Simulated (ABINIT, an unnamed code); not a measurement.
# Excitons of InP (F-43m): kernels and approximations, part 3 of 3

Wanted: excitons and ε₂ of InP (F-43m), with cost.

ABINIT 10.8.3.22 (patched build) and the unnamed code; PBE and many-body steps on it, plane waves. Known limits of the many-body steps: not at the basis limit; exchange with frozen shells missing; mesh may overstate the screening; no spin-orbit coupling; coarse k mesh; bindings not settled in the k mesh.

So far. Step 13 (Empty states on the mesh, 6×6×6 mesh, 23 bands): On this mesh the gap is 1.045 eV.

The database entry behind the starting cell differs from later determinations by our own check (0.1 to 0.3 % short, probably kX units), so it need not match the best structure at ambient conditions.

**14. Denser, shifted k mesh (6×6×6)**

This step: Bethe-Salpeter equation on PBE with a scissors shift, plane waves, norm-conserving pseudopotentials.

The input, run.abi:

```
acell 3*1.0 Angstrom
rprim 
  -0.000000000000 2.930500000000 2.930500000000
  2.930500000000 -0.000000000000 2.930500000000
  2.930500000000 2.930500000000 -0.000000000000
ntypat 2
znucl 49 15
natom 2
typat 1 2
xred 
  0.000000000000 0.000000000000 0.000000000000
  0.250000000000 0.250000000000 0.250000000000
pp_dirpath "pseudos"
pseudos "In.upf, P.upf"
ecut 31
ngkpt 6 6 6
nshiftk 1
shiftk 0.11 0.21 0.31
kptopt 3
chksymbreak 0
istwfk *1
occopt 1
irdwfk 1
optdriver 99
bs_calctype 1
mbpt_sciss 0.324 eV
bs_loband 7
nband 13
bs_exchange_term 1
bs_coulomb_term 21
bs_coupling 0
bs_algorithm 2
bs_freq_mesh 0 7 0.05 eV
zcut 0.15 eV
ecuteps 3
ecutwfn 15.5
inclvkb 2
mdf_epsinf 10.91
irdden 1
bs_haydock_niter 300
bs_haydock_tol -0.02 0
indata_prefix "in"
outdata_prefix "out"
tmpdata_prefix "tmp"
```

Run with:

```console
$ abinit run.abi > log
```

Numbers of over 12 decimals in the logs are rounded to 6 here.

Output:

```text
.Version 10.8.3.22 of ABINIT. v10.8.2 released Aug 2026.

 Symmetries : space group F-4 3 m (#216); Bravais cF (face-center cubic)
[... echo of the input left out ...]
== DATASET  1 ==================================================================
-   mpi_nproc: 1, omp_nthreads: -1 (-1 if OMP is not activated)

--- !DatasetInfo
iteration_state: {dtset: 1, }
dimensions: {natom: 2, nkpt: 216, mband: 13, nsppol: 1, nspinor: 1, nspden: 1, mpw: 1005, }
cutoff_energies: {ecut:  15.5, pawecutdg:  -1.0, }
[...]
0.0500  12.4169   0.0327  11.2534   0.0186  12.5289   0.0292
   0.1000  12.4325   0.0660  11.2625   0.0374  12.5430   0.0588
[...]
0.4000  12.7694   0.3159  11.4523   0.1641  12.8424   0.2672
   0.4500  12.8747   0.3763  11.5091   0.1898  12.9337   0.3128

== END DATASET(S) ==============================================================
================================================================================

 -outvars: echo values of variables after computation  --------
           etotal      0.0000000000E+00
            nband          13
             nkpt         216
          spgroup         216
 [... the other variables as echoed above ...]

 Calculation completed.
```

Numbers from this step:

| Item | Value |
| --- | --- |
| direct gap of the transition levels | 1.369 eV |
| transitions in the window | 2592 |
| Coulomb term of one mesh cell | 0.1692 eV |

The ε₂ has structure finer than the step of the table below, so its rows give means over 0.5 eV, whole bins alone (the curve runs from 0 to 6.95 eV). Peaks (eV: height): BSE 1.20: 5.97, 2.65: 18.0, 4.15: 22.3; no electron-hole interaction 1.40: 5.06, 2.90: 14.2, 4.40: 23.1; Kohn-Sham, no shift 1.05: 5.02, 2.55: 14.3, 4.10: 23.1.

Mean over the three Cartesian directions of q; broadening 0.15 eV; transition window only. Limits: finite bands, cutoff and mesh; exchange with frozen shells missing; no spin-orbit coupling; exciton not shown settled in the k mesh. ε₂ against photon energy; means over each step:

```tsv
photon energy (eV)	BSE	no electron-hole interaction	Kohn-Sham, no shift
0.5	0.378	0.220	0.489
1.0	2.84	1.11	3.24
1.5	3.12	3.38	1.97
2.0	5.62	2.55	5.72
2.5	14.5	8.08	12.1
3.0	10.6	11.7	7.63
3.5	10.5	7.30	10.2
4.0	18.6	12.9	20.0
4.5	14.2	21.7	15.9
5.0	7.11	12.2	9.51
5.5	6.48	9.12	10.3
6.0	7.52	10.7	8.13
6.5	4.79	6.48	5.83
```

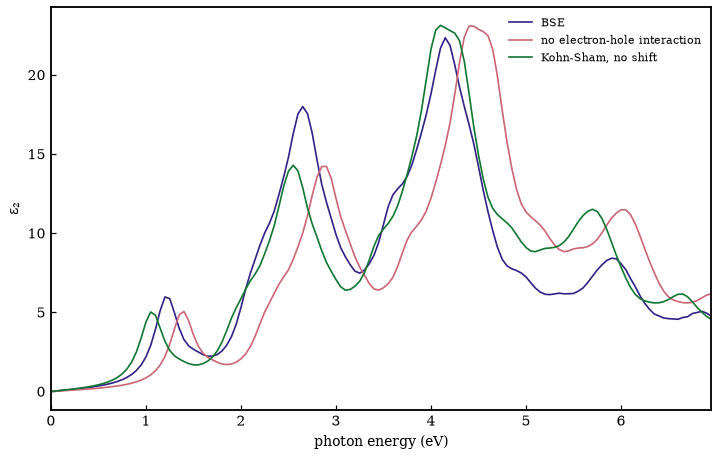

ε₂ against photon energy.

**15. Screening cutoff above the file's**

run.abi, as its differences from that of step 14:

```diff
@@ -15,6 +15,6 @@
 ecut 31
-ngkpt 6 6 6
+ngkpt 4 4 4
 nshiftk 1
-shiftk 0.11 0.21 0.31
-kptopt 3
+shiftk 0 0 0
+kptopt 1
 chksymbreak 0
@@ -27,16 +27,13 @@
 bs_loband 7
-nband 13
+nband 11
 bs_exchange_term 1
-bs_coulomb_term 21
+bs_coulomb_term 11
 bs_coupling 0
-bs_algorithm 2
-bs_freq_mesh 0 7 0.05 eV
+bs_algorithm 1
+bs_freq_mesh 0 4 0.05 eV
 zcut 0.15 eV
-ecuteps 3
+ecuteps 10.8
 ecutwfn 15.5
 inclvkb 2
-mdf_epsinf 10.91
-irdden 1
-bs_haydock_niter 300
-bs_haydock_tol -0.02 0
+irdscr 1
 indata_prefix "in"
```

Run with:

```console
$ abinit run.abi > log
```

Output:

```text
.Version 10.8.3.22 of ABINIT. v10.8.2 released Aug 2026.

 Symmetries : space group F-4 3 m (#216); Bravais cF (face-center cubic)
[... echo of the input left out ...]
== DATASET  1 ==================================================================
-   mpi_nproc: 1, omp_nthreads: -1 (-1 if OMP is not activated)

--- !DatasetInfo
iteration_state: {dtset: 1, }
dimensions: {natom: 2, nkpt: 8, mband: 11, nsppol: 1, nspinor: 1, nspden: 1, mpw: 998, }
cutoff_energies: {ecut:  15.5, pawecutdg:  -1.0, }
electrons: {nelect:   1.80000000E+01, charge:   0.00000000E+00, occopt:   1.00000000E+00, tsmear:   1.00000000E-02, }

 Exciton: Calculation of dielectric properties by solving the Bethe-Salpeter equation
 in frequency domain and reciprocal space on a transitions basis set.
 Based on a program developed by L. Reining, V. Olevano, F. Sottile,
 S. Albrecht, and G. Onida. Incorporated in ABINIT by M. Giantomassi.

.Using double precision arithmetic ; gwpc =  8

[... cell and pseudopotentials left out ...]
--------------------------------------------------------------------------------

 ==== K-mesh for the wavefunctions ====
 Number of points in the irreducible wedge :     8
[... list of points left out ...]
 Together with 24 symmetry operations and time-reversal symmetry
 yields    64 points in the full Brillouin Zone.

 ==== Q-mesh for the screening function ====
 Number of points in the irreducible wedge :     8
[... list of points left out ...]
 Together with 24 symmetry operations and time-reversal symmetry
 yields    64 points in the full Brillouin Zone.

 vcoul_init : cutoff-mode = AUXILIARY_FUNCTION
 q-points for optical limit:   1
     1)      0.000010    0.000020    0.000030
 setmesh: FFT mesh size selected  =    24x   24x   24
[...]
q = (  0.881375  0.881375  0.000000) [r.l.u.]
 Number of electrons calculated from density =   17.9243; Expected =   18.0000
 average of density, n =  0.052770
 r_s =    1.6539
 omega_plasma =   22.1590 [eV]

. Writing resonant excitonic Hamiltonian on file out_BSR; file size=   0.00 [Gb].
 Direct diagonalization of the resonant excitonic Hamiltonian, Matrix size= 384
. Using LAPACK sequential version.
 Excitonic eigenvalues in eV up to n=   32
   0.98197   0.98333   0.98389   2.54244   2.55126   2.55172   2.58875   2.59532
   2.59567   2.61633   2.61667   2.63560   2.63582   2.63608   2.63638   2.63659
   2.63687   2.63875   2.63878   2.73709   2.73750   2.75448   2.75505   2.75534
   2.75576   2.75670   2.75681   4.13890   4.14269   4.14588   4.15800   4.15976

 First excitonic eigenvalue=    0.98 [eV]
 Last  excitonic eigenvalue=   10.83 [eV]

 GW  direct gap       1.03  0.00 [eV]
 EXC direct gap       0.98  0.00 [eV]
 EXC binding energy   0.05  0.00 [eV]

 Excitonic eigenvalues up to the GW energy gap [eV]
  1 (  0.98  0.00)
  2 (  0.98  0.00)
  3 (  0.98  0.00)

 Macroscopic dielectric function:
 omega [eV] <KS_RPA_nlf>  <GW_RPA_nlf>  <BSE>
   0.0000  42.8291   0.0000  33.1067   0.0000  36.6924   0.0000
   0.0500  42.9450   0.8387  33.1514   0.2918  36.7495   0.3759
   0.1000  43.2965   1.7209  33.2866   0.5910  36.9220   0.7624
[...]
0.4000  51.5162  12.2519  36.3281   3.0977  40.8431   4.1164
   0.4500  54.0534  16.5981  37.3229   3.7892  42.1385   5.0852

 Writing KS-RPA macroscopic dielectric function without local fields to file: out_RPA_NLF_MDF
 Writing GW-RPA macroscopic dielectric function without local fields to file: out_GW_NLF_MDF
 Writing EXC Macroscopic dielectric function to file: out_EXC_MDF

== END DATASET(S) ==============================================================
================================================================================

 -outvars: echo values of variables after computation  --------
           etotal      0.0000000000E+00
            nband          11
             nkpt           8
          spgroup         216
 [... the other variables as echoed above ...]

 Calculation completed.
```

The run ended normally, though the input holds a fault or crude settings.

The fault put into this input: screening cutoff above the file's.

**16. The runs together**

```tsv
run	mesh	transitions	broadening (eV)	direct gap (eV)	lowest state (eV)	binding (eV)	mesh cell's term (eV)	tallest peak (eV)	height
excitons	4×4×4	768	0.15	1.033	0.981	0.052	0.065	1.00	78.3
triplet (no exchange term)	4×4×4	384	0.15	1.033	0.955	0.078	0.065	-	-
beyond Tamm-Dancoff	4×4×4	384	0.15	1.033	0.980	0.053	0.065	1.00	75.9
RPA with local fields (no direct term)	4×4×4	768	0.15	1.033	-	-	-	1.05	69.5
model screening	4×4×4	768	0.15	1.033	-	-	0.254	0.80	76.1
shifted k mesh (4×4×4)	4×4×4	768	0.15	1.634	-	-	0.254	4.30	26.1
denser, shifted k mesh (6×6×6)	6×6×6	2592	0.15	1.369	-	-	0.169	4.15	22.3
```

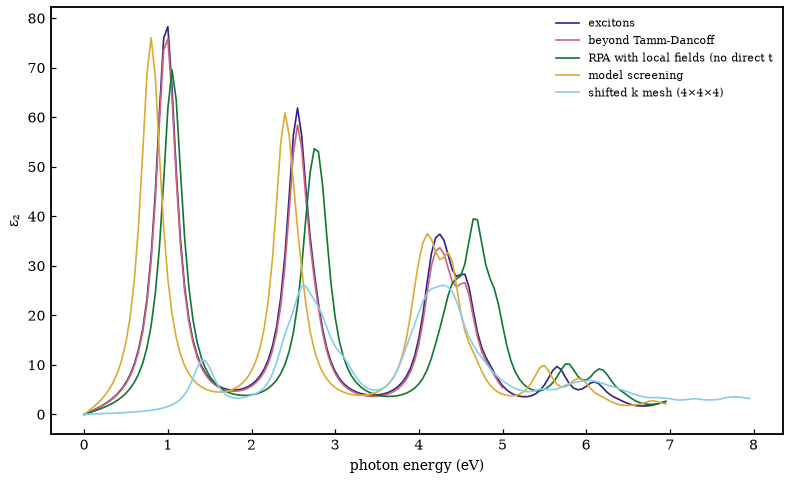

The spectra of the runs.

**17. Summary of results**

- excitons: lowest state 0.981 eV (not settled in the k mesh)
- triplet (no exchange term): lowest state 0.955 eV (not settled in the k mesh)
- beyond Tamm-Dancoff: lowest state 0.980 eV (not settled in the k mesh)
- RPA with local fields (no direct term): tallest peak 1.1 eV
- model screening: tallest peak 0.8 eV
- shifted k mesh (4×4×4): tallest peak 4.3 eV
- denser, shifted k mesh (6×6×6): tallest peak 4.2 eV

What this shows: On the 4×4×4 mesh the lowest exciton lies at 0.981 eV, 0.052 eV below the direct gap; one cell of the mesh carries a screened Coulomb term of 0.06 eV, so this binding is not shown settled. Triplet (no exchange term), against «excitons (4×4×4)»: the lowest state moves by −0.026 eV (keys changed: nband, bs_exchange_term and bs_freq_mesh). Triplets are dark. Beyond Tamm-Dancoff, against «excitons (4×4×4)»: the lowest state stays within 0.01 eV (keys changed: nband, bs_coupling and bs_freq_mesh). RPA with local fields (no direct term), against «excitons (4×4×4)»: the tallest peak goes from 1.00 eV to 1.05 eV (keys changed: bs_coulomb_term, bs_algorithm, bs_haydock_niter and bs_haydock_tol). Model screening, against «excitons (4×4×4)»: the tallest peak goes from 1.00 eV to 0.80 eV (keys changed: bs_coulomb_term, bs_algorithm, irdscr, mdf_epsinf, irdden, bs_haydock_niter and bs_haydock_tol). Shifted k mesh (4×4×4), against «model screening (4×4×4)»: the tallest peak goes from 0.80 eV to 4.30 eV (keys changed: shiftk, kptopt, bs_freq_mesh and ecuteps). Denser, shifted k mesh (6×6×6), against «shifted k mesh (4×4×4)»: the tallest peak goes from 4.30 eV to 4.15 eV (keys changed: ngkpt and bs_freq_mesh). For «beyond Tamm-Dancoff» the program prints the energy to 0.01 eV alone, so further digits and smaller shifts mean nothing. A rigid shift treats all transitions alike. In the G0W0 table the openings from the upper filled bands to the empty bands at the same k run from +0.19 to +0.32 eV (median +0.19), where the shift is +0.32 eV, so peaks stand off by such differences. Lines within a few meV of each other can be one level split by numerical noise, or distinct levels. Screening is static and electronic alone, and only transitions inside the band window count. The 4×4×4 mesh is coarse for this cell, which bears on the long-range parts of exchange and screening. The norm-conserving file of at least one element keeps a d shell over frozen s and p shells of the same row. Exchange with those shells is missing from the self-energy, an error of 0.3 to 0.9 eV in cases checked, whose sign depends on which edge lies on those atoms. The many-body steps are scalar-relativistic: spin-orbit coupling is not in them.

[Paths, hosts, dates, memory and timing lines, banners, echoed tables and standing remarks are left out of the program output.]

[Logs are printed without paths, hosts, clocks, repeated set-up lines and the standing remarks that a program may print on its own settings, such as how far it seeks lower states.]

[Runs of the session that timed out or met a known fault of the program may be left out.]

[Hosts, paths, dates, database ids (printed as entryN), source tags and the programs' standing remarks are cut or masked in the printed files.]

[G0W0 gaps are taken among the corrected bands and points alone; a level outside them can change the order at an edge.]

[Where the unnamed code stands beside ABINIT at settings called matched, ABINIT's density can come from a denser mesh and the files from another edition; pairs whose starting gaps differed by over 0.03 eV were left out, so agreement reads better than it is.]
